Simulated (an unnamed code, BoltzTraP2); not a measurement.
## AlAs: band edges, effective masses and transport

How do electrons and holes move in AlAs? Find the band edges, their curvature and the transport coefficients against doping.

Program: the unnamed code. Level of theory: DFT LDA, scalar-relativistic, plane waves, PAW. Results are calculated unless marked as measured.

## 1. The structure

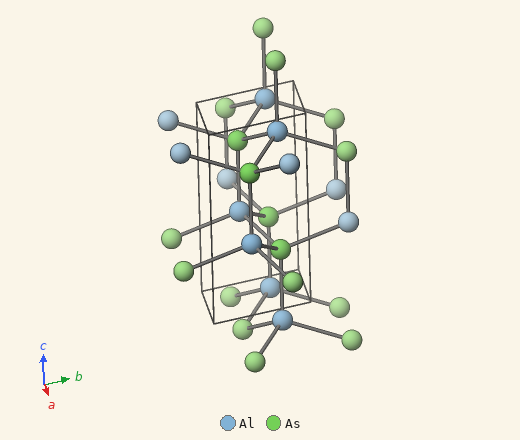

Start, viewed slightly off an axis; aluminium light blue, arsenic green. 2×1×1 cells are drawn. Some periodic images of atoms are drawn too.

## 2. A first look on a coarse mesh

A cheap first run: it tells metal from semiconductor and sets the mesh and the occupations of what follows.

input.yaml reads:

```yaml
crystal:
  lattice:
    - [4.002394, 0.0, 0.0]
    - [-2.001197, 3.466175, 0.0]
    - [0.0, 0.0, 6.577805]
  atoms:
    - { symbol: Al, position: [0.333333, 0.666667, 0.000683] }
    - { symbol: Al, position: [0.666667, 0.333333, 0.500683] }
    - { symbol: As, position: [0.333333, 0.666667, 0.375317] }
    - { symbol: As, position: [0.666667, 0.333333, 0.875317] }
kpoints:
  mp_grid: { grid: [6, 6, 4] }
hamiltonian:
  xc: lda
scf:
  occupations: { method: gaussian, width: 0.1 }
output:
  forces: true
  stress: true
  eigenvalues: true
```

Launch:

```sh
$ dft run input.yaml --threads 2 --pin off --max-ram 5120MiB --backend cpu --events-out ev --progress --plain --runs-dir out
```

Numbers of over 12 decimals in the logs are rounded to 6 here.

Output:

```text
Warning: the atoms were moved onto the symmetric positions of the space group found under crystal.symmetry.tolerance 1.0e-5 (fractional; no operation is sought that the atoms, as they stand in a round, miss by more than twice it, and no atom is moved by as much as it), and the run uses the moved positions. Before a round's move an operation carried an atom to 4.00e-6 Å from where it should land, the largest such dist [...]
Engine: dft, aarch64-unknown-linux-gnu
Pseudopotentials: kind: paw
Pseudopotential: Al, paw, valence charge 3, recommended cutoff 420 eV (normal), Al.paw
Pseudopotential: As, paw, valence charge 15, recommended cutoff 420 eV (normal), As.paw
Functional definition: SPW92
  exchange = slater_x
  correlation = pw_c
Crystal: 4 atoms, lattice volume = 91.254 Å³
Basis set: ecut = 420 eV, 1785 PW (Γ)
Bands: 22, of which v1, the nominal top of the filled ones, is band 18 counted from 1 (17 counted from 0)
Symmetry: 12 space group operations
Space group: P63mc (ITA 186), of the structure as read, at distance tolerance 4.5e-5 Å
k-points: 21 of 144 (time reversal used)
Non-local potential: Al, projectors of the file, l = 0: 2, l = 1: 2, l = 2: 1
Non-local potential: As, projectors of the file, l = 0: 2, l = 1: 2, l = 2: 3, l = 3: 1
PAW form: soft (Blöchl's): semilocal exchange-correlation on the pseudo side does not see the compensation charge
PAW frozen core: Al, regenerated for the run's functional, and the local potential with it (the file was generated under x = pbe(κ = 0.804, μ = 0.219515), c = pbe(β = 0.066725))
PAW frozen core: As, regenerated for the run's functional, and the local potential with it (the file was generated under x = pbe(κ = 0.804, μ = 0.219515), c = pbe(β = 0.066725))
PAW one-centre angular grid: Al, 110 points (default); XC on 64 Gauss nodes
PAW one-centre angular grid: As, 590 points (default); XC on 64 Gauss nodes
Initial density: superposition of atomic densities (neutral atoms: chi_scale 0, normalization atom), corrected by the library's trained network
Initial wavefunctions: pseudopotential atomic-orbital guess
Functional: x = slater, c = lda
SCF iter   1: F=—  HF=-10574.941612 eV  |F-HF|=—  |Δ(HF+E_count)|=         —  Δρ=3.82e-3  dr2=6.34e-3  ethr=1.77e-3  ⟨swp⟩=5.7  Hψ=2153  notcnv=0
preconditioner: auto → Resta (q_TF=auto, 2.337 Å⁻¹)  ε∞=4.5  [insulator: Δε(μ)=1.654 eV  Ē_g=8.332 eV  σ=0.100 eV  W_gap=1.00  n_scr=22 (ndim 8)  ℏωp=15.5 eV  f_vac=0.018  D(μ)=0.00/eV (n_scr^D=0)  ε∞_Penn≈4.5]
SCF iter   2: F=—  HF=-10574.939718 eV  |F-HF|=—  |Δ(HF+E_count)|=   1.89e-3  Δρ=2.19e-3  dr2=2.26e-3  ethr=1.76e-5  ⟨swp⟩=1.3  Hψ=685  notcnv=0
SCF iter   3: F=—  HF=-10574.939483 eV  |F-HF|=—  |Δ(HF+E_count)|=   2.35e-4  Δρ=2.73e-4  dr2=7.85e-5  ethr=6.27e-6  ⟨swp⟩=1.0  Hψ=462  notcnv=0
SCF iter   4: F=—  HF=-10574.939483 eV  |F-HF|=—  |Δ(HF+E_count)|=   2.16e-7  Δρ=6.26e-5  dr2=4.12e-6  ethr=2.18e-7  ⟨swp⟩=2.0  Hψ=583  notcnv=0
SCF iter   5: F=—  HF=-10574.939484 eV  |F-HF|=—  |Δ(HF+E_count)|=   1.40e-6  Δρ=1.39e-5  dr2=2.98e-7  ethr=1.15e-8  ⟨swp⟩=2.1  Hψ=591  notcnv=0
SCF iter   6: F=-10574.939484 eV  HF=-10574.939484 eV  |F-HF|=1.77e-8  |Δ(HF+E_count)|=   1.24e-7  Δρ=2.56e-6  dr2=9.24e-9  ethr=2.78e-10  ⟨swp⟩=4.4  Hψ=1626  notcnv=0
SCF 1 converged in 6 iterations: F = -10574.939484 eV  dr2 = 9.24e-9
  greatest PAW one-centre occupation: 0.999 electrons in one spin orbital (limit 2), on the As atom at site 2 (counted from 0), in its partial waves of l = 2
SCF converged after 6 iterations
Free energy (F): -10574.939484 eV
Harris-Foulkes:  -10574.939484 eV  (|F-HF|=1.77e-8)
Internal energy: -10574.939484 eV  (E = F + TS)
E sigma→0 (E₀):  -10574.939484 eV
Fermi energy:    6.980573 eV
--- Per-component energies (eV) ---
  E_band       = -546.878115
  E_kinetic    = 254.371628
  E_local      = -4258.228797  (includes V_loc(G=0)·N_el)
  E_nonlocal   = -1308.355702
  E_hartree    = 2269.516825
  E_xc         = -236.646044
  E_vxc        = -217.932527  (∫ρ·V_xc dr)
  E_paw        = -4394.895719  (= ΣΔE_a)
  E_vpaw       = 444.237150  (= ΣTr[D̂ρ^β])
  E_aug_tail   = 0.000011  (compensation charges beyond the density's cutoff)
  E_ewald      = -2904.963580
  E_core_change = 4.261893  (= ΣΔE_core)
  E_smearing   = -0.000000  (= −TS)
  E_closure    = -0.000000  (closes the sum)
  Σ components = -10574.939484   (vs F -10574.939484, Δ=0.00e0)
--- Forces (eV/Å), atoms counted from 1 ---
  atom   1  Al     0.00000000    -0.00000000     0.00186152
  atom   2  Al     0.00000000     0.00000000     0.00186152
  atom   3  As    -0.00000000    -0.00000000    -0.00186106
  atom   4  As     0.00000000     0.00000000    -0.00186106
  max |Σ_I F_I| component: 9.26e-7 eV/Å
--- Stress (GPa, compression-positive) ---
       -1.617772       0.000000      -0.000000
        0.000000      -1.617772       0.000000
       -0.000000       0.000000      -1.744741
  P = ⅓ Tr σ = -1.6601 GPa (-16.601 kbar)
--- Band table (eV; the first three rows and the last of 21) ---
  k-point 0: bands = [... 14 lower, 5.1913, 6.0316, 6.1548, 6.1548, 7.8172, 7.9693, 10.1044, 10.1044]
  k-point 1: bands = [... 14 lower, 5.3088, 5.3088, 5.9837, 5.9837, 8.0228, 8.9470, 10.2443, 10.2443]
  k-point 2: bands = [... 14 lower, 5.6204, 5.6204, 5.6204, 5.6204, 8.5840, 8.5840, 10.6831, 10.6831]
  k-point 20: bands = [... 14 lower, 2.7100, 2.7100, 4.8483, 4.8483, 8.7804, 8.7804, 10.6654, 10.6654]
```

Wall time 2.1 s (2 threads of Arm Neoverse V2, shared host); peak memory 0.29 GiB.

Numbers from this step:

| Quantity | Value |
| --- | --- |
| free energy | -10574.9395 eV |
| pressure | -1.660 GPa |
| energy per atom | -2643.7349 eV |
| volume per atom | 22.81 Å³ |
| VBM k | 0, 0, 0 |
| CBM k | 0, -0.5, 0 |
| gap on the ground-state mesh | 1.654 eV |
| direct gap on the ground-state mesh | 1.662 eV |

The cell starts stretched (-1.7 GPa), and the mesh shows a gap of 1.65 eV.

## 3. Relaxing the structure

Band edges move by tens of meV for each per cent of volume, so cell and ions are relaxed before anything is read from the bands.

input.yaml, the sections that differ from step 2:

```yaml
kpoints:
  mp_grid: { grid: [9, 9, 4] }
scf:
  occupations: { method: gaussian, width: 0.02 }
output:
  forces: true
  stress: true
  eigenvalues: true
  write_density: true
  write_potential: true
  elf: true
  volumetric_format: npy
relax:
  adjacent_minimum: "off"
  f_tol: 0.005
  max_steps: 80
  cell: { stress_tol: 0.05 }
# crystal, hamiltonian: as in step 2
```

Output:

```text
[...]
Crystal: 4 atoms, lattice volume = 91.254 Å³
Basis set: ecut = 420 eV, 1785 PW (Γ)
Bands: 22, of which v1, the nominal top of the filled ones, is band 18 counted from 1 (17 counted from 0)
Symmetry: 12 space group operations
[...]
k-points: 36 of 324 (time reversal used)
[...]
SCF iter   1: F=—  HF=-10574.954804 eV  |F-HF|=—  |Δ(HF+E_count)|=         —  Δρ=3.88e-3  dr2=6.77e-3  ethr=1.77e-3  ⟨swp⟩=6.2  Hψ=3928  notcnv=0
[...]
SCF iter   7: F=-10574.952618 eV  HF=-10574.952618 eV  |F-HF|=1.23e-8  |Δ(HF+E_count)|=   1.09e-7  Δρ=2.00e-6  dr2=5.68e-9  ethr=1.53e-10  ⟨swp⟩=7.0  Hψ=4831  notcnv=0
SCF 1 converged in 7 iterations: F = -10574.952618 eV  dr2 = 5.68e-9
[...]
relax step   1: F+E_penalty+E_count = -10574.95261790 eV  Δ(F+E_penalty+E_count) = +0.000e0 eV  max|allowed force component| = 3.880e-3 eV/Å  Δτ_max = 0.0000 Å  P = -1.671 GPa  Ω = 91.254 Å³  (7 SCF iters, dr2 threshold 1.00e-7 eV, accepted)
Crystal: 4 atoms, lattice volume = 89.347 Å³
Basis set: ecut = 420 eV, 1761 PW (Γ)
[...]
iter 1 solved again at ethr=4.46e-6 eV; its pass at ethr=3.10e-3 eV (dr2=1.61e-3 eV) is discarded
[...]
SCF iter   5: F=-10574.964048 eV  HF=-10574.964048 eV  |F-HF|=3.68e-8  |Δ(HF+E_count)|=   9.96e-7  Δρ=1.01e-5  dr2=9.04e-8  ethr=1.11e-9  ⟨swp⟩=6.9  Hψ=4544  notcnv=0
SCF 2 converged in 5 iterations: F = -10574.964048 eV  dr2 = 9.04e-8
[...]
relax step   2: F+E_penalty+E_count = -10574.96404778 eV  Δ(F+E_penalty+E_count) = -1.143e-2 eV  max|allowed force component| = 2.711e-4 eV/Å  Δτ_max = 0.0006 Å  P = -0.155 GPa  Ω = 89.347 Å³  energy of the carried Pulay correction = +3.932e-4 eV  (5 SCF iters, dr2 threshold 4.00e-7 eV, accepted)
Crystal: 4 atoms, lattice volume = 89.156 Å³
[...]
SCF iter   4: F=-10574.964177 eV  HF=-10574.964177 eV  |F-HF|=1.20e-8  |Δ(HF+E_count)|=   1.63e-7  Δρ=7.08e-6  dr2=5.62e-8  ethr=1.75e-10  ⟨swp⟩=8.0  Hψ=5062  notcnv=0
SCF 3 converged in 4 iterations: F = -10574.964177 eV  dr2 = 5.62e-8
  Residual-converged pass: ⟨swp⟩=1.0  Hψ=936  notcnv=0  max |occ|·‖R‖ = 7.0e-9 eV (tolerance 1.0e-8 eV)  dr2=5.62e-8  dr2_onsite=4.69e-9  max |Δocc| = 0.0e0
relax step   3: F+E_penalty+E_count = -10574.96417666 eV  Δ(F+E_penalty+E_count) = -1.289e-4 eV  max|allowed force component| = 2.470e-4 eV/Å  Δτ_max = 0.0001 Å  P = +0.006 GPa  Ω = 89.156 Å³  energy of the carried Pulay correction = +4.331e-4 eV  (4 SCF iters, dr2 threshold 6.31e-8 eV, accepted)
[...]
SCF iter   5: F=-10574.963780 eV  HF=-10574.963780 eV  |F-HF|=0.00e0  |Δ(HF+E_count)|=  3.35e-10  Δρ=1.48e-7  dr2=1.98e-11  ethr=1.00e-12  ⟨swp⟩=4.0  Hψ=3825  notcnv=0
SCF 4 converged in 5 iterations: F = -10574.963780 eV  dr2 = 1.98e-11
relax step   4: F+E_penalty+E_count = -10574.96377956 eV  Δ(F+E_penalty+E_count) = +3.971e-4 eV  max|allowed force component| = 2.435e-4 eV/Å  Δτ_max = 0.0000 Å  P = -0.000 GPa  Ω = 89.156 Å³  stress off target by 7.50e-4 GPa  SCF on the basis re-selected at this cell (its energy is not comparable with the rows above)  (5 SCF iters)
basis re-selected at this cell: Δ(F+E_penalty+E_count) = +3.971e-4 eV, ΔP = -0.006 GPa vs the last step (what re-selecting the basis moved, of the pressure what is left beyond the Pulay correction that the steps carried, after the strain that the cell walked since its last selection, with what the two solves' SCF thresholds leave and, on support functions, any second-order correction that the steps lacked; it is no m [...]
SCF converged after 5 iterations
Free energy (F): -10574.963780 eV
[...]
Internal energy: -10574.963780 eV  (E = F + TS)
E sigma→0 (E₀):  -10574.963780 eV
Fermi energy:    7.252443 eV
[...]
--- Forces (eV/Å), atoms counted from 1 ---
  atom   1  Al     0.00000000    -0.00000000    -0.00024350
  atom   2  Al     0.00000000     0.00000000    -0.00024350
  atom   3  As     0.00000000    -0.00000000     0.00024343
  atom   4  As    -0.00000000     0.00000000     0.00024343
  max |Σ_I F_I| component: 1.30e-7 eV/Å
--- Stress (GPa, compression-positive) ---
        0.000091      -0.000000       0.000000
        0.000000       0.000091       0.000000
        0.000000       0.000000      -0.000750
  P = ⅓ Tr σ = -0.0002 GPa (-0.002 kbar)
--- Band table (eV; the first three rows and the last of 36) ---
  k-point 0: bands = [... 14 lower, 5.4270, 6.2777, 6.4114, 6.4114, 8.1555, 8.4078, 10.3931, 10.3931]
  k-point 1: bands = [... 14 lower, 5.5470, 5.5470, 6.2365, 6.2365, 8.3644, 9.3617, 10.5310, 10.5310]
  k-point 2: bands = [... 14 lower, 5.8652, 5.8652, 5.8652, 5.8652, 8.9393, 8.9393, 10.9724, 10.9724]
  k-point 35: bands = [... 14 lower, 2.8702, 2.8702, 5.0726, 5.0726, 9.0734, 9.0734, 10.9223, 10.9223]
--- Relaxed structure (3 steps of the walk, 3 accepted, 1 SCFs on fresh bases) ---
  F+E_penalty+E_count = -10574.96377956 eV   max|allowed force component| = 2.435e-4 eV/Å   (the final SCF, on the basis selected at the relaxed cell)
  cell:  # Å, volume = 89.1563 Å³
    - [3.971013, 5.806704920121306e-19, 1.134895078319602e-18]
    - [-1.985506, 3.438998, -5.674475391598015e-19]
    - [1.8651632976100495e-18, 0, 6.528580]
  atoms:
    - { symbol: Al, position: [0.333333, 0.666667, 0.00078611] }
    - { symbol: Al, position: [0.666667, 0.333333, 0.500786] }
    - { symbol: As, position: [0.333333, 0.666667, 0.375214] }
    - { symbol: As, position: [0.666667, 0.333333, 0.875214] }
```

Run time: 15 s. Hardware: 2 threads; peak memory 0.34 GiB; 30 s of CPU time.

Step by step:

```
step  energy less that of the first step (eV)  largest force component (eV/Å)  pressure (GPa)  volume (Å³)
   1                                   0.0000                          0.0039           -1.67        91.25
   2                                  -0.0114                          0.0003           -0.16        89.35
   3                                  -0.0116                          0.0002            0.01        89.16
  4*                                  -0.0112                          0.0002            0.00        89.16
```

Relaxation steps marked * repeat the geometry before them on a plane-wave basis chosen anew for their cell, so energy and pressure can jump there.

The run keeps the 12 symmetry operations that it works with, so distortions that break them were not tested.

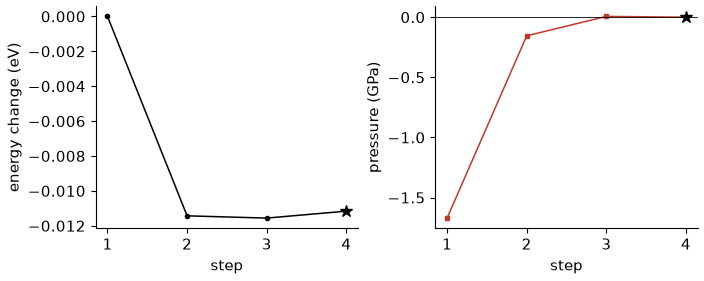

Energy and pressure along the relaxation. Stars mark steps on a basis chosen anew.

```
conventional cell, symmetrised  before  after  change
                         a (Å)   4.002  3.971  -0.8 %
                         b (Å)   4.002  3.971  -0.8 %
                         c (Å)   6.578  6.529  -0.7 %
              volume (Å³/atom)   22.81  22.29  -2.3 %
```

Numbers from this step:

```
free energy                         : -10574.9638 eV
pressure                            : -1.89e-4 GPa
energy per atom                     : -2643.7409 eV
volume per atom                     : 22.29 Å³
CBM k                               : 0, 0.4444, 0
gap on the ground-state mesh        : 1.682 eV
direct gap on the ground-state mesh : 1.744 eV
```

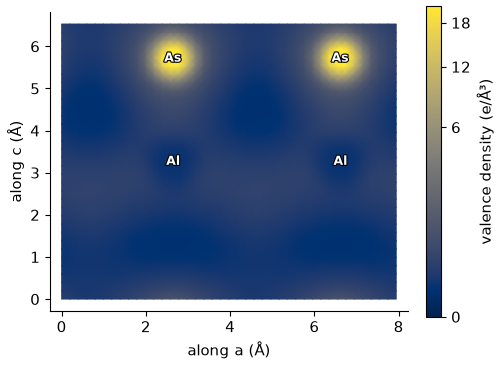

Valence density in the ac plane at fractional y = 0.333, with atoms of Al and As within 0.2 Å of it. It is the smooth field of the valence electrons, not physical close to the nuclei. The colour scale is stretched toward low values.

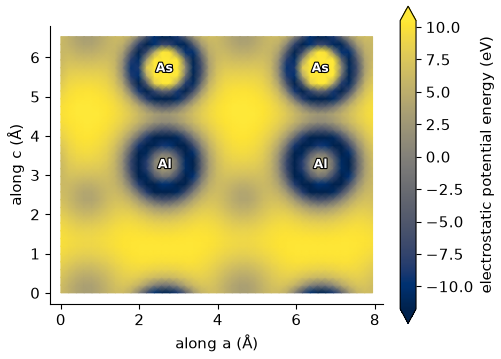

Electrostatic potential energy in the ac plane at fractional y = 0.333, with atoms of Al and As within 0.2 Å of it. With pseudopotentials it is smooth inside the atoms' cores, unlike the true potential.

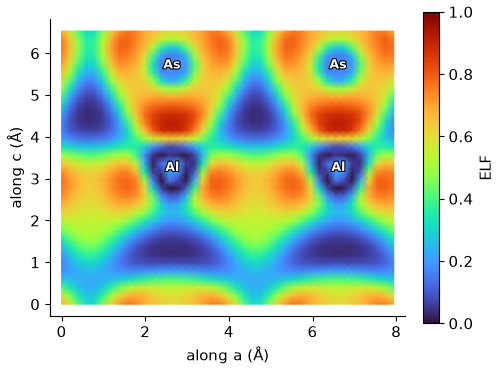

ELF in the ac plane at fractional y = 0.333, with atoms of Al and As within 0.2 Å of it. It is the smooth field of the valence electrons, not physical close to the nuclei.

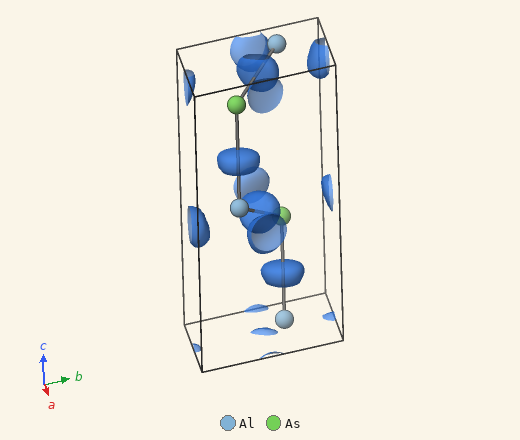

Surface of ELF = 0.84.

The relaxation ends with a largest force component of 2.4e-4 eV/Å and a pressure of 0.00 GPa.

## 4. Tight relaxation

The runs that follow take small differences, which need a base closer to rest than an ordinary relaxation gives.

input.yaml reads:

```yaml
crystal:
  lattice:
    - [3.9710127804, 0.0, 0.0]
    - [-1.9855063902, 3.4389979466, 0.0]
    - [0.0, 0.0, 6.528579747]
  atoms:
    - { symbol: Al, position: [0.3333333333, 0.6666666667, 0.0007861102] }
    - { symbol: Al, position: [0.6666666667, 0.3333333333, 0.5007861102] }
    - { symbol: As, position: [0.3333333333, 0.6666666667, 0.3752138898] }
    - { symbol: As, position: [0.6666666667, 0.3333333333, 0.8752138898] }
kpoints:
  mp_grid: { grid: [9, 9, 4] }
hamiltonian:
  xc: lda
scf:
  occupations: { method: fixed }
output:
  forces: true
  stress: true
  eigenvalues: true
relax:
  adjacent_minimum: "off"
  f_tol: 0.001
  max_steps: 60
  cell: { stress_tol: 0.01 }
```

Output:

```text
[...]
Crystal: 4 atoms, lattice volume = 89.156 Å³
Basis set: ecut = 420 eV, 1761 PW (Γ)
Bands: 22, of which v1, the nominal top of the filled ones, is band 18 counted from 1 (17 counted from 0)
Symmetry: 12 space group operations
[...]
k-points: 36 of 324 (time reversal used)
[...]
--- Relaxed structure (1 steps of the walk, 1 accepted, 1 SCFs on fresh bases) ---
[...]
cell:  # Å, volume = 89.1563 Å³
    - [3.971013, 0.0, 0.0]
    - [-1.985506, 3.438998, 0.0]
    - [0.0, 0.0, 6.528579747]
  atoms:
    - { symbol: Al, position: [0.333333, 0.666667, 0.0007861102] }
    - { symbol: Al, position: [0.666667, 0.333333, 0.5007861102] }
    - { symbol: As, position: [0.333333, 0.666667, 0.3752138898] }
    - { symbol: As, position: [0.666667, 0.333333, 0.8752138898] }
[key lines of the parts left out:]
SCF converged after 5 iterations
Free energy (F): -10574.963780 eV
Fermi energy:    6.411394 eV
P = ⅓ Tr σ = -0.0002 GPa (-0.002 kbar)
```

Run time: 7.2 s. Hardware: 2 threads; peak memory 0.34 GiB.

Little changed from the start: no atom moved by 0.005 Å and no cell edge by 0.1 %.

(Part 1 of 4 ends here.)

[Launcher and loader lines and one remark on files are left out of these logs.]

[Logs are printed without paths, hosts, clocks, repeated set-up lines and the standing remarks that a program may print on its own settings, such as how far it seeks lower states.]

[Hosts, paths, dates, database ids (printed as entryN), source tags and the programs' standing remarks are cut or masked in the printed files.]
